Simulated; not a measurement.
# NiSb2: one candidate structure, part 2 of 3

Aim: relax NiSb2 from this start, structure reported for this formula (Pnnm, No. 58), and see where it ends.

DFT PBE, scalar-relativistic, plane waves, PAW. The steps go on from the part before.

### Step 3. The relaxation

input.yaml

```yaml
crystal:
  lattice:
    - [5.1823, 0.0, 0.0]
    - [0.0, 6.3168, 0.0]
    - [0.0, 0.0, 3.8403]
  atoms:
    - { symbol: Ni, position: [0.0, 0.0, 0.0] }
    - { symbol: Ni, position: [0.5, 0.5, 0.5] }
    - { symbol: Sb, position: [0.2189, 0.3593, 0.0] }
    - { symbol: Sb, position: [0.7811, 0.6407, 0.0] }
    - { symbol: Sb, position: [0.7189, 0.1407, 0.5] }
    - { symbol: Sb, position: [0.2811, 0.8593, 0.5] }
basis:
  ecutwfc: 420
kpoints:
  mp_grid: { grid: [8, 6, 10] }
hamiltonian:
  xc: pbe
scf:
  occupations: { method: gaussian, width: 0.1 }
output:
  forces: true
  stress: true
  eigenvalues: true
relax:
  adjacent_minimum: "off"
  f_tol: 0.01
  max_steps: 80
  cell: { stress_tol: 0.05 }
```

On the command line:

```console
dft run input.yaml --threads 1 --pin off --max-ram 2560MiB --backend cpu --events-out ev --progress --plain --runs-dir out
```

What it wrote:

```text
Warning: RAYON_NUM_THREADS=1 ignored (pool sized by the plan → 1); use --threads N
Engine: dft, aarch64-unknown-linux-gnu
Pseudopotentials: kind: paw
Pseudopotential: Ni, paw, valence charge 18, recommended cutoff 420 eV (normal), Ni.paw
Pseudopotential: Sb, paw, valence charge 15, recommended cutoff 420 eV (normal), Sb.paw
Functional definition: PBE
  parameter kappa = 0.804
  parameter beta = 0.06672455060314922
  exchange = pbe_x(kappa = kappa, mu = beta*pi^2/3)
  correlation = pbe_c(beta = beta)
Crystal: 6 atoms, lattice volume = 125.714 Å³
Basis set: ecut = 420 eV, 2457 PW (Γ), exchange–correlation on 72×90×54 points (8 copies of the dense FFT grid, shifted against one another)
Bands: 58, of which v1, the nominal top of the filled ones, is band 48 counted from 1 (47 counted from 0)
Symmetry: 8 space group operations
Space group: Pnnm (ITA 58), of the structure as read, at distance tolerance 5.0e-5 Å
k-points: 120 of 480
Non-local potential: Ni, projectors of the file, l = 0: 3, l = 1: 2, l = 2: 3, l = 3: 1
Non-local potential: Sb, projectors of the file, l = 0: 2, l = 1: 2, l = 2: 2, l = 3: 2
PAW form: soft (Blöchl's): semilocal exchange-correlation on the pseudo side does not see the compensation charge
PAW one-centre angular grid: Ni, 590 points (default); XC on 64 Gauss nodes
PAW one-centre angular grid: Sb, 590 points (default); XC on 64 Gauss nodes
Initial density: superposition of atomic densities (neutral atoms: chi_scale 0, normalization atom), corrected by the library's trained network
Initial wavefunctions: pseudopotential atomic-orbital guess
Functional: x = pbe(κ = 0.804, μ = 0.2195149727645171), c = pbe(β = 0.06672455060314922)
SCF iter   1: F=—  HF=-37618.528135 eV  |F-HF|=—  |Δ(HF+E_count)|=         —  Δρ=2.08e-3  dr2=4.47e-3  ethr=1.77e-3  ⟨swp⟩=7.4  Hψ=27176  notcnv=0  defer=67
preconditioner: auto → Kerker (q_TF=auto, 2.608 Å⁻¹)  [metal: Δε(μ)=0.039 eV  Ē_g=20.223 eV  σ=0.100 eV  W_gap=0.22  n_scr=38 (ndim 8)  ℏωp=29.6 eV  f_vac=0.002  D(μ)=2.92/eV (n_scr^D=20)]
SCF iter   2: F=—  HF=-37618.529006 eV  |F-HF|=—  |Δ(HF+E_count)|=   8.71e-4  Δρ=1.38e-3  dr2=2.00e-3  ethr=4.65e-6  ⟨swp⟩=2.0  Hψ=13748  notcnv=0  defer=77
SCF iter   3: F=—  HF=-37618.529282 eV  |F-HF|=—  |Δ(HF+E_count)|=   2.76e-4  Δρ=7.23e-4  dr2=4.02e-4  ethr=2.08e-6  ⟨swp⟩=2.0  Hψ=8913  notcnv=0  defer=77
SCF iter   4: F=—  HF=-37618.529224 eV  |F-HF|=—  |Δ(HF+E_count)|=   5.80e-5  Δρ=2.30e-4  dr2=5.99e-5  ethr=4.18e-7  ⟨swp⟩=2.0  Hψ=7550  notcnv=0  defer=77
SCF iter   5: F=—  HF=-37618.529220 eV  |F-HF|=—  |Δ(HF+E_count)|=   3.53e-6  Δρ=8.09e-5  dr2=7.51e-6  ethr=6.24e-8  ⟨swp⟩=2.0  Hψ=8954  notcnv=0  defer=77
SCF iter   6: F=—  HF=-37618.529220 eV  |F-HF|=—  |Δ(HF+E_count)|=   2.01e-9  Δρ=2.65e-5  dr2=6.34e-7  ethr=7.82e-9  ⟨swp⟩=2.0  Hψ=8147  notcnv=0  defer=77
SCF iter   7: F=—  HF=-37618.529221 eV  |F-HF|=—  |Δ(HF+E_count)|=   1.28e-7  Δρ=1.10e-5  dr2=1.16e-7  ethr=6.60e-10  ⟨swp⟩=1.9  Hψ=7761  notcnv=0  defer=77
SCF iter   8: F=-37618.529221 eV  HF=-37618.529221 eV  |F-HF|=1.15e-9  |Δ(HF+E_count)|=   1.66e-8  Δρ=1.81e-6  dr2=4.52e-9  ethr=1.04e-10  ⟨swp⟩=9.1  Hψ=29752  notcnv=0
SCF 1 converged in 8 iterations: F = -37618.529221 eV  dr2 = 4.52e-9
relax step   1: F+E_penalty+E_count = -37618.52922063 eV  Δ(F+E_penalty+E_count) = +0.000e0 eV  max|allowed force component| = 6.986e-2 eV/Å  Δτ_max = 0.0000 Å  P = +3.016 GPa  Ω = 125.714 Å³  (8 SCF iters, dr2 threshold 1.00e-7 eV, accepted)
Crystal: 6 atoms, lattice volume = 132.944 Å³
Basis set: ecut = 420 eV, 2597 PW (Γ), exchange–correlation on 72×90×54 points (8 copies of the dense FFT grid, shifted against one another)
Initial density: handed on by an earlier stage of this run
Initial wavefunctions: those handed on with the density
iter 1 solved again at ethr=1.37e-4 eV; its pass at ethr=3.10e-3 eV (dr2=1.31e-1 eV) is discarded
SCF iter   1: F=—  HF=-37618.526593 eV  |F-HF|=—  |Δ(HF+E_count)|=         —  Δρ=8.94e-3  dr2=1.33e-1  ethr=1.37e-4  ⟨swp⟩=1.9  Hψ=33917  notcnv=0
preconditioner: auto → Kerker (q_TF=auto, 2.584 Å⁻¹)  [metal: Δε(μ)=0.014 eV  Ē_g=7.381 eV  σ=0.100 eV  W_gap=0.08  n_scr=42 (ndim 8)  ℏωp=20.4 eV  f_vac=0.004  D(μ)=3.15/eV (n_scr^D=20)]
SCF iter   2: F=—  HF=-37618.518376 eV  |F-HF|=—  |Δ(HF+E_count)|=   8.22e-3  Δρ=4.15e-3  dr2=4.07e-2  ethr=1.37e-4  ⟨swp⟩=1.0  Hψ=6960  notcnv=0
SCF iter   3: F=—  HF=-37618.513414 eV  |F-HF|=—  |Δ(HF+E_count)|=   4.96e-3  Δρ=1.53e-3  dr2=4.77e-3  ethr=4.24e-5  ⟨swp⟩=1.0  Hψ=6967  notcnv=0
SCF iter   4: F=—  HF=-37618.513086 eV  |F-HF|=—  |Δ(HF+E_count)|=   3.27e-4  Δρ=6.37e-4  dr2=4.14e-4  ethr=4.97e-6  ⟨swp⟩=2.0  Hψ=8958  notcnv=0
SCF iter   5: F=—  HF=-37618.513077 eV  |F-HF|=—  |Δ(HF+E_count)|=   8.65e-6  Δρ=1.08e-4  dr2=2.74e-5  ethr=4.31e-7  ⟨swp⟩=2.0  Hψ=9240  notcnv=0
SCF iter   6: F=—  HF=-37618.513084 eV  |F-HF|=—  |Δ(HF+E_count)|=   6.82e-6  Δρ=5.08e-5  dr2=4.27e-6  ethr=2.85e-8  ⟨swp⟩=2.2  Hψ=10098  notcnv=0
SCF iter   7: F=-37618.513085 eV  HF=-37618.513085 eV  |F-HF|=9.00e-8  |Δ(HF+E_count)|=   5.42e-7  Δρ=1.76e-5  dr2=5.45e-7  ethr=6.25e-10  ⟨swp⟩=5.4  Hψ=35557  notcnv=0
SCF 2 converged in 7 iterations: F = -37618.513085 eV  dr2 = 5.45e-7
relax step   2: F+E_penalty+E_count = -37618.51308467 eV  Δ(F+E_penalty+E_count) = +1.614e-2 eV  max|allowed force component| = 2.756e-1 eV/Å  Δτ_max = 0.0445 Å  P = -1.902 GPa  Ω = 132.944 Å³  energy of the carried Pulay correction = -2.254e-3 eV  (7 SCF iters, dr2 threshold 6.00e-7 eV, rejected (line search))
Crystal: 6 atoms, lattice volume = 129.889 Å³
Basis set: ecut = 420 eV, 2569 PW (Γ), exchange–correlation on 72×90×54 points (8 copies of the dense FFT grid, shifted against one another)
iter 1 solved again at ethr=2.13e-5 eV; its pass at ethr=3.10e-3 eV (dr2=2.04e-2 eV) is discarded
SCF iter   1: F=—  HF=-37618.567629 eV  |F-HF|=—  |Δ(HF+E_count)|=         —  Δρ=3.78e-3  dr2=2.04e-2  ethr=2.13e-5  ⟨swp⟩=2.0  Hψ=36093  notcnv=0
preconditioner: auto → Kerker (q_TF=auto, 2.594 Å⁻¹)  [metal: Δε(μ)=0.011 eV  Ē_g=20.067 eV  σ=0.100 eV  W_gap=0.06  n_scr=42 (ndim 8)  ℏωp=29.1 eV  f_vac=0.000  D(μ)=3.09/eV (n_scr^D=20)]
SCF iter   2: F=—  HF=-37618.566367 eV  |F-HF|=—  |Δ(HF+E_count)|=   1.26e-3  Δρ=1.74e-3  dr2=5.91e-3  ethr=2.13e-5  ⟨swp⟩=1.0  Hψ=6960  notcnv=0
SCF iter   3: F=—  HF=-37618.565689 eV  |F-HF|=—  |Δ(HF+E_count)|=   6.78e-4  Δρ=6.30e-4  dr2=7.79e-4  ethr=6.15e-6  ⟨swp⟩=1.1  Hψ=6972  notcnv=0
SCF iter   4: F=—  HF=-37618.565641 eV  |F-HF|=—  |Δ(HF+E_count)|=   4.83e-5  Δρ=2.58e-4  dr2=6.58e-5  ethr=8.11e-7  ⟨swp⟩=2.0  Hψ=7935  notcnv=0
SCF iter   5: F=—  HF=-37618.565626 eV  |F-HF|=—  |Δ(HF+E_count)|=   1.50e-5  Δρ=4.71e-5  dr2=4.74e-6  ethr=6.85e-8  ⟨swp⟩=2.1  Hψ=8502  notcnv=0
SCF iter   6: F=—  HF=-37618.565629 eV  |F-HF|=—  |Δ(HF+E_count)|=   2.82e-6  Δρ=1.93e-5  dr2=7.90e-7  ethr=4.94e-9  ⟨swp⟩=2.2  Hψ=10557  notcnv=0
SCF iter   7: F=—  HF=-37618.565629 eV  |F-HF|=—  |Δ(HF+E_count)|=   1.55e-7  Δρ=8.25e-6  dr2=1.09e-7  ethr=8.22e-10  ⟨swp⟩=2.6  Hψ=11576  notcnv=0
SCF iter   8: F=—  HF=-37618.565629 eV  |F-HF|=—  |Δ(HF+E_count)|=   4.65e-9  Δρ=2.37e-6  dr2=1.11e-8  ethr=1.13e-10  ⟨swp⟩=2.2  Hψ=9827  notcnv=0
SCF iter   9: F=—  HF=-37618.565629 eV  |F-HF|=—  |Δ(HF+E_count)|=   2.44e-9  Δρ=1.01e-6  dr2=1.50e-9  ethr=1.15e-11  ⟨swp⟩=2.0  Hψ=9618  notcnv=0
SCF iter  10: F=—  HF=-37618.565629 eV  |F-HF|=—  |Δ(HF+E_count)|=  7.28e-11  Δρ=2.10e-7  dr2=6.71e-11  ethr=1.57e-12  ⟨swp⟩=2.4  Hψ=10029  notcnv=0
SCF iter  11: F=-37618.565629 eV  HF=-37618.565629 eV  |F-HF|=2.91e-11  |Δ(HF+E_count)|=  7.28e-12  Δρ=9.48e-8  dr2=1.02e-11  ethr=1.00e-12  ⟨swp⟩=4.4  Hψ=25054  notcnv=0
SCF 3 converged in 11 iterations: F = -37618.565629 eV  dr2 = 1.02e-11
relax step   3: F+E_penalty+E_count = -37618.56562886 eV  Δ(F+E_penalty+E_count) = -3.641e-2 eV  max|allowed force component| = 4.167e-2 eV/Å  Δτ_max = 0.0112 Å  P = -0.066 GPa  Ω = 129.889 Å³  energy of the carried Pulay correction = -1.317e-3 eV  (11 SCF iters, accepted)
Crystal: 6 atoms, lattice volume = 129.811 Å³
Basis set: ecut = 420 eV, 2557 PW (Γ), exchange–correlation on 72×90×54 points (8 copies of the dense FFT grid, shifted against one another)
iter 1 solved again at ethr=3.53e-8 eV; its pass at ethr=3.10e-3 eV (dr2=3.39e-5 eV) is discarded
SCF iter   1: F=—  HF=-37618.566301 eV  |F-HF|=—  |Δ(HF+E_count)|=         —  Δρ=2.53e-4  dr2=3.28e-5  ethr=3.53e-8  ⟨swp⟩=3.0  Hψ=32696  notcnv=0
preconditioner: auto → Kerker (q_TF=auto, 2.594 Å⁻¹)  [metal: Δε(μ)=0.007 eV  Ē_g=20.071 eV  σ=0.100 eV  W_gap=0.04  n_scr=42 (ndim 8)  ℏωp=29.2 eV  f_vac=0.001  D(μ)=3.04/eV (n_scr^D=20)]
SCF iter   2: F=—  HF=-37618.566285 eV  |F-HF|=—  |Δ(HF+E_count)|=   1.52e-5  Δρ=1.40e-4  dr2=1.33e-5  ethr=3.41e-8  ⟨swp⟩=1.0  Hψ=6960  notcnv=0
SCF iter   3: F=—  HF=-37618.566286 eV  |F-HF|=—  |Δ(HF+E_count)|=   1.61e-7  Δρ=3.20e-5  dr2=1.30e-6  ethr=1.39e-8  ⟨swp⟩=1.4  Hψ=7026  notcnv=0
SCF iter   4: F=—  HF=-37618.566286 eV  |F-HF|=—  |Δ(HF+E_count)|=   6.37e-8  Δρ=1.67e-5  dr2=3.74e-7  ethr=1.35e-9  ⟨swp⟩=2.0  Hψ=8713  notcnv=0
iter 5 did not close the SCF: its close was put off for the readings that it lacked (scf_convergence_deferred on its scf_iter line)
SCF iter   5: F=-37618.566286 eV  HF=-37618.566286 eV  |F-HF|=6.76e-9  |Δ(HF+E_count)|=   2.26e-9  Δρ=4.34e-6  dr2=4.72e-8  ethr=3.90e-10  ⟨swp⟩=2.0  Hψ=11299  notcnv=0
SCF iter   6: F=-37618.566286 eV  HF=-37618.566286 eV  |F-HF|=1.01e-9  |Δ(HF+E_count)|=   3.89e-9  Δρ=1.68e-6  dr2=5.83e-9  ethr=4.91e-11  ⟨swp⟩=2.3  Hψ=23625  notcnv=0
SCF 4 converged in 6 iterations: F = -37618.566286 eV  dr2 = 5.83e-9
relax step   4: F+E_penalty+E_count = -37618.56628557 eV  Δ(F+E_penalty+E_count) = -6.567e-4 eV  max|allowed force component| = 5.701e-3 eV/Å  Δτ_max = 0.0048 Å  P = +0.002 GPa  Ω = 129.811 Å³  energy of the carried Pulay correction = -1.293e-3 eV  (6 SCF iters, dr2 threshold 1.09e-7 eV, accepted)
Initial wavefunctions: pseudopotential atomic-orbital guess (no wavefunctions were taken with the density)
iter 1 solved again at ethr=2.60e-7 eV; its pass at ethr=3.10e-3 eV (dr2=2.50e-4 eV) is discarded
SCF iter   1: F=—  HF=-37618.565903 eV  |F-HF|=—  |Δ(HF+E_count)|=         —  Δρ=3.92e-4  dr2=4.41e-6  ethr=2.60e-7  ⟨swp⟩=3.0  Hψ=43784  notcnv=0
SCF iter   2: F=—  HF=-37618.567045 eV  |F-HF|=—  |Δ(HF+E_count)|=   1.14e-3  Δρ=1.99e-4  dr2=1.22e-6  ethr=4.59e-9  ⟨swp⟩=2.2  Hψ=11087  notcnv=0
SCF iter   3: F=—  HF=-37618.567458 eV  |F-HF|=—  |Δ(HF+E_count)|=   4.13e-4  Δρ=5.89e-6  dr2=8.92e-9  ethr=1.27e-9  ⟨swp⟩=1.9  Hψ=7559  notcnv=0
SCF iter   4: F=—  HF=-37618.567458 eV  |F-HF|=—  |Δ(HF+E_count)|=   2.02e-7  Δρ=8.95e-7  dr2=4.19e-10  ethr=9.29e-12  ⟨swp⟩=2.0  Hψ=12546  notcnv=0
SCF iter   5: F=—  HF=-37618.567458 eV  |F-HF|=—  |Δ(HF+E_count)|=   3.10e-9  Δρ=4.77e-7  dr2=2.49e-10  ethr=1.00e-12  ⟨swp⟩=2.4  Hψ=10345  notcnv=0
SCF iter   6: F=-37618.567458 eV  HF=-37618.567458 eV  |F-HF|=7.28e-12  |Δ(HF+E_count)|=  1.67e-10  Δρ=1.35e-7  dr2=2.59e-11  ethr=1.00e-12  ⟨swp⟩=3.6  Hψ=26563  notcnv=0
SCF 5 converged in 6 iterations: F = -37618.567458 eV  dr2 = 2.59e-11
relax step   5: F+E_penalty+E_count = -37618.56745824 eV  Δ(F+E_penalty+E_count) = -1.173e-3 eV  max|allowed force component| = 5.661e-3 eV/Å  Δτ_max = 0.0000 Å  P = -0.007 GPa  Ω = 129.811 Å³  stress off target by 2.26e-2 GPa  SCF on the basis re-selected at this cell (its energy is not comparable with the rows above)  (6 SCF iters)
basis re-selected at this cell: Δ(F+E_penalty+E_count) = -1.173e-3 eV, ΔP = -0.008 GPa vs the last step (what re-selecting the basis moved, of the pressure what is left beyond the Pulay correction that the steps carried, after the strain that the cell walked since its last selection, with what the two solves' SCF thresholds leave and, on support functions, any second-order correction that the steps lacked; it is no measure of the basis error at this ecutwfc). This SCF's stress stands 2.26e-2 GPa from its target on what of the cell is left free (relax.cell.stress_tol is 5.00e-2 GPa) and its largest allowed force component is 5.66e-3 eV/Å (relax.f_tol is 1.00e-2 eV/Å): within both
SCF converged after 6 iterations
Free energy (F): -37618.567458 eV
Harris-Foulkes:  -37618.567458 eV  (|F-HF|=7.28e-12)
Internal energy: -37618.552238 eV  (E = F + TS)
E sigma→0 (E₀):  -37618.559848 eV
Entropy (-TS):   -0.015221 eV (-2.537 meV/atom)
Fermi energy:    12.469968 eV
--- Per-component energies (eV) ---
  E_band       = -1300.700973
  E_kinetic    = 1397.838614
  E_local      = -15113.899231  (includes V_loc(G=0)·N_el)
  E_nonlocal   = 2726.169465
  E_hartree    = 6669.135686
  E_xc         = -724.482093
  E_vxc        = -605.486201  (∫ρ·V_xc dr)
  E_paw        = -21569.302340  (= ΣΔE_a)
  E_vpaw       = -3043.595919  (= ΣTr[D̂ρ^β])
  E_aug_tail   = 0.001024  (compensation charges beyond the density's cutoff)
  E_ewald      = -11004.013363
  E_smearing   = -0.015221  (= −TS)
  E_closure    = 0.000000  (closes the sum)
  Σ components = -37618.567458   (vs F -37618.567458, Δ=0.00e0)
--- Forces (eV/Å), atoms counted from 1 ---
  atom   1  Ni     0.00000000     0.00000000     0.00000000
  atom   2  Ni     0.00000000     0.00000000     0.00000000
  atom   3  Sb    -0.00566082     0.00106677     0.00000000
  atom   4  Sb     0.00566082    -0.00106677     0.00000000
  atom   5  Sb    -0.00566082    -0.00106677     0.00000000
  atom   6  Sb     0.00566082     0.00106677     0.00000000
  max |Σ_I F_I| component: 0.00e0 eV/Å
--- Stress (GPa, compression-positive) ---
       -0.021917       0.000000       0.000000
        0.000000       0.022645       0.000000
        0.000000       0.000000      -0.020364
  P = ⅓ Tr σ = -0.0065 GPa (-0.065 kbar)
--- Band table (eV; the first three rows and the last of 120) ---
  k-point 0: bands = ["-90.9595", "-90.9595", "-51.4126", "-51.4126", "-51.3615", "-51.3615", "-51.3199", "-51.3198", "-16.6329", "-16.6251", "-16.5755", "-16.5587", "-16.5413", "-16.5403", "-16.5345", "-16.5291", "-16.5187", "-16.5119", "-16.5111", "-16.5053", "-16.5007", "-16.4987", "-16.4981", "-16.4928", "-16.4905", "-16.4872", "-16.4795", "-16.4686", "0.0440", "3.0478", "3.3811", "4.4882", "6.7164", "8.0899", "8.9832", "9.5992", "9.7521", "9.8026", "10.0978", "10.2802", "10.4081", "10.4114", "10.4500", "10.4963", "10.5839", "10.9101", "11.3298", "12.1451", "13.9227", "15.1503", "15.2843", "15.6316", "15.9790", "16.0009", "17.6755", "17.7108", "18.5752", "18.8152"]
  k-point 1: bands = ["-90.9595", "-90.9595", "-51.4126", "-51.4126", "-51.3615", "-51.3615", "-51.3199", "-51.3198", "-16.6324", "-16.6253", "-16.5750", "-16.5585", "-16.5424", "-16.5420", "-16.5340", "-16.5269", "-16.5187", "-16.5113", "-16.5108", "-16.5042", "-16.5020", "-16.4996", "-16.4990", "-16.4917", "-16.4876", "-16.4871", "-16.4805", "-16.4687", "0.1338", "3.0684", "3.4471", "4.5196", "6.8019", "8.0778", "9.0180", "9.3969", "9.5624", "9.7119", "10.1174", "10.2174", "10.3716", "10.4265", "10.4423", "10.5131", "10.6508", "11.0493", "11.1545", "12.3325", "13.2891", "14.1797", "15.1736", "15.4582", "16.2170", "16.5624", "17.3608", "17.4958", "17.9785", "19.8740"]
  k-point 2: bands = ["-90.9595", "-90.9595", "-51.4126", "-51.4126", "-51.3616", "-51.3616", "-51.3199", "-51.3198", "-16.6311", "-16.6259", "-16.5734", "-16.5577", "-16.5469", "-16.5438", "-16.5327", "-16.5222", "-16.5189", "-16.5096", "-16.5095", "-16.5080", "-16.5022", "-16.5016", "-16.4948", "-16.4891", "-16.4885", "-16.4829", "-16.4821", "-16.4688", "0.3995", "3.0873", "3.6369", "4.5984", "7.0271", "7.9358", "9.0981", "9.1042", "9.1139", "9.4802", "10.1499", "10.2490", "10.3417", "10.4260", "10.5146", "10.5718", "10.7614", "10.8227", "11.0885", "12.3305", "12.6114", "13.3016", "13.8617", "15.2740", "16.0476", "16.3983", "16.8704", "18.0806", "18.5920", "19.2278"]
  k-point 119: bands = ["-90.9595", "-90.9595", "-51.4126", "-51.4126", "-51.3618", "-51.3618", "-51.3198", "-51.3198", "-16.6248", "-16.6248", "-16.5608", "-16.5608", "-16.5600", "-16.5600", "-16.5260", "-16.5260", "-16.5152", "-16.5152", "-16.5022", "-16.5022", "-16.4968", "-16.4968", "-16.4860", "-16.4860", "-16.4840", "-16.4840", "-16.4782", "-16.4782", "2.8832", "2.8832", "3.5852", "3.5852", "6.8641", "6.8641", "7.3677", "7.3677", "9.6584", "9.6584", "10.0308", "10.0308", "10.3459", "10.3459", "10.5929", "10.5929", "10.6007", "10.6007", "12.1793", "12.1793", "14.0051", "14.0051", "14.5684", "14.5684", "14.7585", "14.7585", "17.9386", "17.9386", "18.3550", "18.3550"]
--- Relaxed structure (4 steps of the walk, 3 accepted, 1 SCFs on fresh bases) ---
  F+E_penalty+E_count = -37618.56745824 eV   max|allowed force component| = 5.661e-3 eV/Å   (the final SCF, on the basis selected at the relaxed cell)
  cell:  # Å, volume = 129.8110 Å³
    - [5.241752633587188, 0.0, 0.0]
    - [0.0, 6.365471035824438, 0.0]
    - [0.0, 0.0, 3.890492491013969]
  atoms:
    - { symbol: Ni, position: [-1.3947503006843866e-20, -6.865515276630602e-20, 0.0] }
    - { symbol: Ni, position: [0.5, 0.5, 0.5] }
    - { symbol: Sb, position: [0.22005038678804134, 0.35884522762218246, 0.0] }
    - { symbol: Sb, position: [0.7799496132119588, 0.6411547723778178, 0.0] }
    - { symbol: Sb, position: [0.7200503867880413, 0.14115477237781762, 0.5] }
    - { symbol: Sb, position: [0.2799496132119587, 0.8588452276221824, 0.5] }
```

Wall time 4.1 min (1 thread of Arm Neoverse V2, shared host); peak memory 0.83 GiB.

Step by step:

```
step  energy from step 1 (eV/cell)  largest force component (eV/Å)  pressure (GPa)  volume (Å³)
   1                        0.0000                          0.0699            3.02       125.71
   2                        0.0161                          0.2756           -1.90       132.94
   3                       -0.0364                          0.0417           -0.07       129.89
   4                       -0.0371                          0.0057            0.00       129.81
   5                       -0.0382                          0.0057           -0.01       129.81
```

Step 1 is the start. Step 5 repeats the geometry before it on a plane-wave basis chosen anew for that cell, so its energy need not be comparable with the rows above. Step 2 was tried and not accepted.

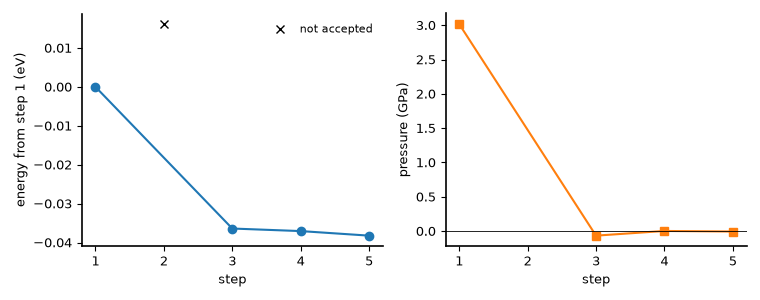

Energy and pressure along the relaxation.

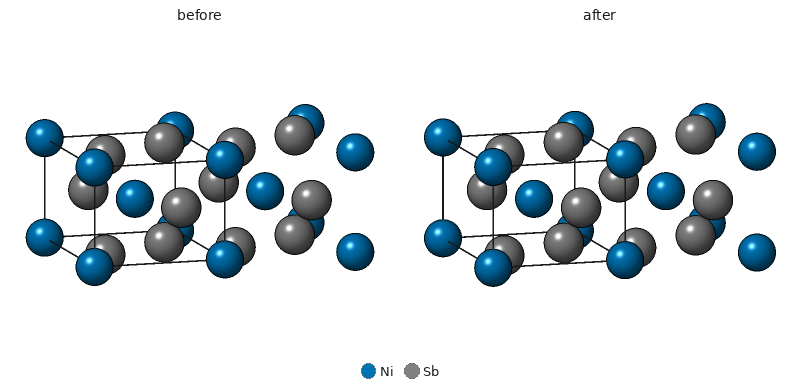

Before and after, at one scale. The change is too small to see at this scale.

|  | before | after | change |
| --- | --- | --- | --- |
| a (Å) | 5.182 | 5.242 | +1.1 % |
| b (Å) | 6.317 | 6.365 | +0.8 % |
| c (Å) | 3.840 | 3.890 | +1.3 % |
| volume (Å³/atom) | 20.95 | 21.64 | +3.3 % |
| shortest distance (Å) | 2.537 | 2.559 | +0.9 % |
| space group (0.01 Å) | Pnnm | Pnnm | same |

The run keeps the 8 symmetry operations of the start, so it could not have lowered the symmetry.

(Part 2 of 3 ends here.)
